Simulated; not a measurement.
Geometry relaxation of SiNH₆F (part 1 of 2)

The run: geometry relaxation of SiNH₆F. Method and program: RKS PBE0-D4/def2-TZVP.

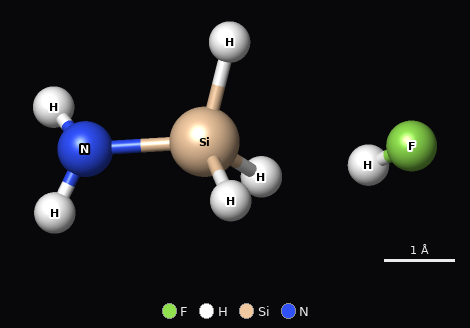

Figure 1. The starting structure (ball-and-stick view, seen at a tilt). Bond lengths as drawn: F–H 0.94 Å, H–N 1.02 Å, H–Si 1.50 to 1.53 Å and N–Si 1.74 Å.

## Results in brief

- outcome: converged
- total energy: −12177.2733 eV
- mean-field energy: −12177.1864 eV
- dispersion energy: −0.0869 eV
- SCF solution under orbital rotations: stable
- largest force (length of the vector) at the end: 0.003 eV/Å
- dipole moment: 3.84 D
- hardware: 4 threads of Arm Neoverse V2, 23 GiB of memory available, shared host
- wall time: 20 s (CPU time 71 s)
- peak memory: 0.21 GiB

## Input file
```yaml
crystal:
  periodic: [false, false, false]
  atoms:
    - {symbol: F, position_ang: [-0.989587, -0.147624, -2.727290]}
    - {symbol: H, position_ang: [-0.248499, -0.517892, -2.274036]}
    - {symbol: Si, position_ang: [-0.164577, 0.141972, 0.141264]}
    - {symbol: N, position_ang: [0.549815, 0.163284, 1.727628]}
    - {symbol: H, position_ang: [-1.533112, -0.456869, 0.251839]}
    - {symbol: H, position_ang: [-0.176875, 1.546077, -0.379681]}
    - {symbol: H, position_ang: [0.591929, -0.700404, -0.895052]}
    - {symbol: H, position_ang: [1.432027, 0.662983, 1.865272]}
    - {symbol: H, position_ang: [0.538979, -0.691426, 2.289956]}
basis:
  gaussian: {orbitals: def2-TZVP}
hamiltonian: {xc: pbe0, dispersion: d4}
relax: {f_tol: 0.005, max_steps: 200}
```

Run as:
```bash
dft run in.yaml --threads 4 --pin off --events-out ev --progress --plain --max-ram 9574MiB
```

## Output
```
Functional definition: PBE0
  name "PBE0"
  cite "Adamo & Barone, J. Chem. Phys. 110, 6158 (1999) doi:10.1063/1.478522"
  cite "Perdew, Burke & Ernzerhof, Phys. Rev. Lett. 77, 3865 (1996) doi:10.1103/PhysRevLett.77.3865"
  parent pbe
  parameter a = 0.25
  parameter kappa = 0.804
  parameter beta = 0.06672455060314922
  exchange = (1 - a)*pbe_x(kappa = kappa, mu = beta*pi^2/3) + a*exact_x
  correlation = pbe_c(beta = beta)
843 factors; their error is unknown
mean field evaluation 1: about -12170.3738 eV, gradient 6.2e1 eV
mean field evaluation 2: about -12160.6988 eV, gradient 8.9e1 eV
mean field evaluation 4: about -12177.0476 eV, gradient 3.2e0 eV
mean field evaluation 8: about -12177.0648 eV, gradient 2.3e-2 eV
mean field evaluation 16: about -12177.1103 eV, gradient 5.6e-5 eV
mean field -12177.11029174 eV, -447.5005492797 hartree, gradient 5.6e-5 eV, S^2 0.000000; 0 other end points of the search recorded, 0 dependent functions left out
the calculation of the forces begins
reference -12177.11031890 eV, -447.5005502777 hartree; 18, 18 occupied and 117, 117 virtual orbitals, 843 factors
relax step   1: F+E_penalty+E_count = -12177.20178712 eV  Δ(F+E_penalty+E_count) = +0.000e0 eV  max|allowed force component| = 5.911e-1 eV/Å  Δτ_max = 0.0000 Å  (25 SCF iters, accepted)
these checks for a lower state are left out or cut short: starts, cluster_reference, orbital_swaps, neighbouring_geometries, increment
843 factors; their error is unknown
mean field -12177.13115840 eV, -447.5013161154 hartree, gradient 1.7e-5 eV, S^2 0.000000; 0 other end points of the search recorded, 0 dependent functions left out
[... from here on the field's lines of each further geometry are left out, up to the last ...]
relax step   2: F+E_penalty+E_count = -12177.22116841 eV  Δ(F+E_penalty+E_count) = -1.938e-2 eV  max|allowed force component| = 1.092e0 eV/Å  Δτ_max = 0.1950 Å  (27 SCF iters, accepted)
relax step   3: F+E_penalty+E_count = -12177.22742532 eV  Δ(F+E_penalty+E_count) = -6.257e-3 eV  max|allowed force component| = 9.381e-1 eV/Å  Δτ_max = 0.1627 Å  (27 SCF iters, accepted)
relax step   4: F+E_penalty+E_count = -12177.26157879 eV  Δ(F+E_penalty+E_count) = -3.415e-2 eV  max|allowed force component| = 1.433e-1 eV/Å  Δτ_max = 0.1192 Å  (30 SCF iters, accepted)
relax step   5: F+E_penalty+E_count = -12177.26923471 eV  Δ(F+E_penalty+E_count) = -7.656e-3 eV  max|allowed force component| = 9.078e-2 eV/Å  Δτ_max = 0.0973 Å  (27 SCF iters, accepted)
relax step   6: F+E_penalty+E_count = -12177.26912019 eV  Δ(F+E_penalty+E_count) = +1.145e-4 eV  max|allowed force component| = 1.092e-1 eV/Å  Δτ_max = 0.0212 Å  (29 SCF iters, rejected (line search))
relax step   7: F+E_penalty+E_count = -12177.27080877 eV  Δ(F+E_penalty+E_count) = -1.574e-3 eV  max|allowed force component| = 6.503e-2 eV/Å  Δτ_max = 0.0103 Å  (31 SCF iters, accepted)
relax step   8: F+E_penalty+E_count = -12177.27208626 eV  Δ(F+E_penalty+E_count) = -1.277e-3 eV  max|allowed force component| = 4.285e-2 eV/Å  Δτ_max = 0.0555 Å  (29 SCF iters, accepted)
relax step   9: F+E_penalty+E_count = -12177.26674628 eV  Δ(F+E_penalty+E_count) = +5.340e-3 eV  max|allowed force component| = 6.191e-1 eV/Å  Δτ_max = 0.1480 Å  (28 SCF iters, rejected (line search))
relax step  10: F+E_penalty+E_count = -12177.27284560 eV  Δ(F+E_penalty+E_count) = -7.593e-4 eV  max|allowed force component| = 7.416e-3 eV/Å  Δτ_max = 0.0583 Å  (29 SCF iters, accepted)
relax step  11: F+E_penalty+E_count = -12177.27301780 eV  Δ(F+E_penalty+E_count) = -1.722e-4 eV  max|allowed force component| = 1.742e-2 eV/Å  Δτ_max = 0.0261 Å  (30 SCF iters, accepted)
relax step  12: F+E_penalty+E_count = -12177.27283175 eV  Δ(F+E_penalty+E_count) = +1.861e-4 eV  max|allowed force component| = 1.481e-1 eV/Å  Δτ_max = 0.0628 Å  (29 SCF iters, rejected (line search))
relax step  13: F+E_penalty+E_count = -12177.27221625 eV  Δ(F+E_penalty+E_count) = +8.015e-4 eV  max|allowed force component| = 6.792e-2 eV/Å  Δτ_max = 0.0314 Å  (30 SCF iters, rejected (line search))
relax step  14: F+E_penalty+E_count = -12177.27315794 eV  Δ(F+E_penalty+E_count) = -1.401e-4 eV  max|allowed force component| = 5.466e-3 eV/Å  Δτ_max = 0.0156 Å  (29 SCF iters, accepted)
relax step  15: F+E_penalty+E_count = -12177.27309453 eV  Δ(F+E_penalty+E_count) = +6.341e-5 eV  max|allowed force component| = 9.041e-2 eV/Å  Δτ_max = 0.0519 Å  (29 SCF iters, rejected (line search))
relax step  16: F+E_penalty+E_count = -12177.27321103 eV  Δ(F+E_penalty+E_count) = -5.310e-5 eV  max|allowed force component| = 3.158e-2 eV/Å  Δτ_max = 0.0256 Å  (30 SCF iters, accepted)
relax step  17: F+E_penalty+E_count = -12177.27320655 eV  Δ(F+E_penalty+E_count) = +4.485e-6 eV  max|allowed force component| = 2.885e-2 eV/Å  Δτ_max = 0.0076 Å  (31 SCF iters, rejected (line search))
relax step  18: F+E_penalty+E_count = -12177.27323274 eV  Δ(F+E_penalty+E_count) = -2.170e-5 eV  max|allowed force component| = 2.800e-3 eV/Å  Δτ_max = 0.0033 Å  (23 SCF iters, accepted)
the calculation of the forces begins
reference -12177.18639864 eV, -447.5033461568 hartree; 18, 18 occupied and 117, 117 virtual orbitals, 843 factors
relax step  19: F+E_penalty+E_count = -12177.27323649 eV  Δ(F+E_penalty+E_count) = -3.749e-6 eV  max|allowed force component| = 2.855e-3 eV/Å  Δτ_max = 0.0071 Å  (31 SCF iters, accepted)
```

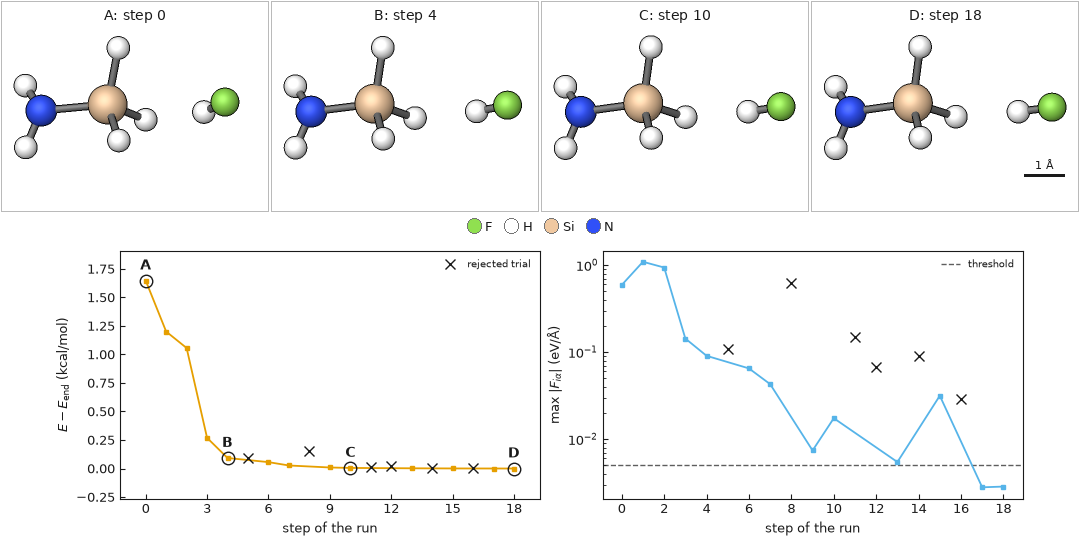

Figure 2. Frames of the relaxation (ball-and-stick view, seen at a tilt) above the curves, on which the letters mark them (the first geometry is step 0 here and step 1 in the log).

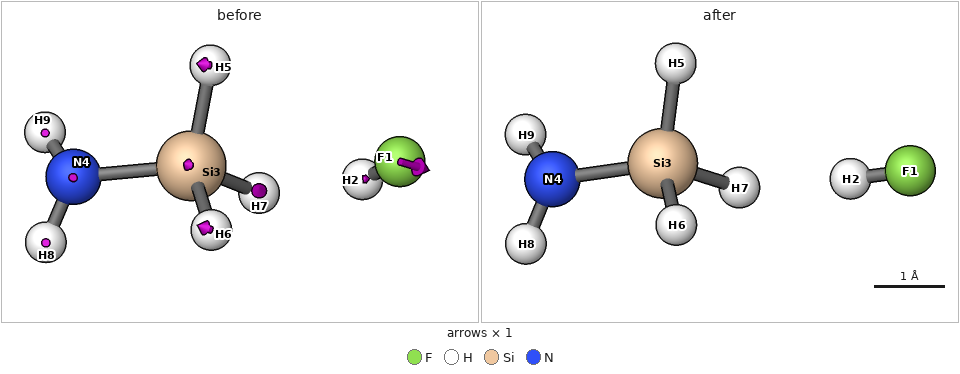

Figure 3. Before (left) and after (right) the relaxation, at one scale (ball-and-stick view, seen at a tilt). The pink arrows give the displacements, at true length. After 18 geometry steps the energy has fallen by 1.65 kcal/mol. Largest force component: 0.59 eV/Å at the start, 0.0029 eV/Å at the end. The line search rejected the trial steps at points 5, 8, 11, 12, 14, 16 (counted from 0) and went back. F1 moves most after the best rigid fit: 0.60 Å. Largest moves by element: F 0.60 Å, H 0.27 Å, Si 0.17 Å, N 0.10 Å. Among the contacts that change: Si3–N4 1.740 → 1.710 Å, Si3–H7 1.535 → 1.509 Å, N4–H8 1.023 → 1.007 Å, Si3–H5 1.498 → 1.482 Å. (Atoms are counted from 1 in the order of the input.)

```
843 factors; their error is unknown
mean field -12177.18637090 eV, -447.5033451371 hartree, gradient 6.3e-5 eV, S^2 0.000000; 1 other end points of the search recorded, 0 dependent functions left out
the calculation of the forces begins
reference -12177.18639864 eV, -447.5033461568 hartree; 18, 18 occupied and 117, 117 virtual orbitals, 843 factors
Total energy: -12177.27326423 eV, -447.5065384084 hartree
Atom 0 at    -0.762511    -0.447603    -3.178888 Å, force     0.001783    -0.000685     0.002855 eV/Å
Atom 1 at    -0.289910    -0.530160    -2.382879 Å, force    -0.001595     0.000909    -0.002252 eV/Å
Atom 2 at    -0.232522     0.232593     0.268421 Å, force    -0.000514    -0.000867    -0.002229 eV/Å
Atom 3 at     0.639963     0.103609     1.733145 Å, force    -0.000414     0.000436    -0.000215 eV/Å
Atom 4 at    -1.591459    -0.324253     0.464403 Å, force    -0.000226     0.000009     0.000137 eV/Å
Atom 5 at    -0.267123     1.653360    -0.150340 Å, force     0.000026     0.000377     0.000165 eV/Å
Atom 6 at     0.374860    -0.531967    -0.881453 Å, force    -0.000395     0.000143     0.000442 eV/Å
Atom 7 at     1.512159     0.591126     1.855790 Å, force     0.000937    -0.000013     0.000809 eV/Å
Atom 8 at     0.616642    -0.746604     2.271701 Å, force     0.000399    -0.000308     0.000288 eV/Å
Dipole moment:     0.410749    -0.070015     0.681498 e Å
```

## Trajectory as extended XYZ (Å, eV, eV/Å), 19 frames, from step=1 to step=19
```
9
Properties=species:S:1:pos:R:3:forces:R:3 step=1 energy=-12177.20179
F    -0.9896   -0.1476   -2.7273    0.5266  -0.3041   0.1872
H    -0.2485   -0.5179   -2.2740   -0.5911   0.3010  -0.3321
Si   -0.1646    0.1420    0.1413    0.0886   0.0553   0.3691
N     0.5498    0.1633    1.7276    0.3309  -0.2653  -0.1580
H    -1.5331   -0.4569    0.2518    0.3072   0.1328  -0.0214
H    -0.1769    1.5461   -0.3797    0.0051  -0.3128   0.1186
H     0.5919   -0.7004   -0.8951   -0.1018   0.1686   0.3004
H     1.4320    0.6630    1.8653   -0.5616  -0.3128  -0.0974
H     0.5390   -0.6914    2.2900   -0.0039   0.5373  -0.3664
9
Properties=species:S:1:pos:R:3:forces:R:3 step=2 energy=-12177.22117
F    -0.9911   -0.2035   -2.9142    1.0922  -0.4425   1.0360
H    -0.3226   -0.4734   -2.2805   -1.0159   0.3860  -1.0447
Si   -0.1575    0.1485    0.1745    0.1801  -0.0116   0.3686
N     0.5600    0.1613    1.7457    0.0498  -0.0885  -0.1953
H    -1.5121   -0.4484    0.2784    0.0496   0.0508  -0.0208
H    -0.1685    1.5377   -0.3466   -0.0301  -0.0639   0.0142
H     0.6088   -0.6894   -0.8341   -0.1517   0.0894  -0.0579
H     1.4338    0.6539    1.8789   -0.1529  -0.0618  -0.0166
H     0.5492   -0.6866    2.2977   -0.0211   0.1421  -0.0834
9
Properties=species:S:1:pos:R:3:forces:R:3 step=3 energy=-12177.22742
F    -0.9416   -0.2895   -3.0431   -0.5600   0.1925  -0.6220
H    -0.3320   -0.5102   -2.3999    0.5691  -0.1959   0.6301
Si   -0.1405    0.1675    0.2521   -0.6004   0.1013  -0.9381
N     0.6012    0.1389    1.7669    0.3419  -0.0905   0.4392
H    -1.5020   -0.4038    0.3251   -0.0764  -0.0308   0.1872
H    -0.1908    1.5451   -0.2795    0.0430   0.1660   0.1291
H     0.4875   -0.6038   -0.8759    0.2501  -0.1495   0.0704
H     1.4556    0.6484    1.9211    0.0174   0.0055   0.0501
H     0.5627   -0.6924    2.3331    0.0152   0.0016   0.0541
9
Properties=species:S:1:pos:R:3:forces:R:3 step=4 energy=-12177.26158
F    -0.9117   -0.2924   -2.9853    0.0252  -0.0038   0.0317
H    -0.3228   -0.4719   -2.2874    0.0026  -0.0295  -0.0733
Si   -0.1695    0.1708    0.2087   -0.1128   0.0364  -0.1014
N     0.5881    0.1405    1.7423    0.1433  -0.0777   0.0388
H    -1.5295   -0.4099    0.3167    0.0222   0.0233   0.0539
H    -0.1988    1.5633   -0.2992    0.0026   0.0001   0.0615
H     0.5207   -0.6325   -0.8708    0.0217  -0.0014   0.0318
H     1.4570    0.6367    1.8798   -0.0989  -0.0446   0.0007
H     0.5667   -0.7044    2.2951   -0.0059   0.0971  -0.0438
```
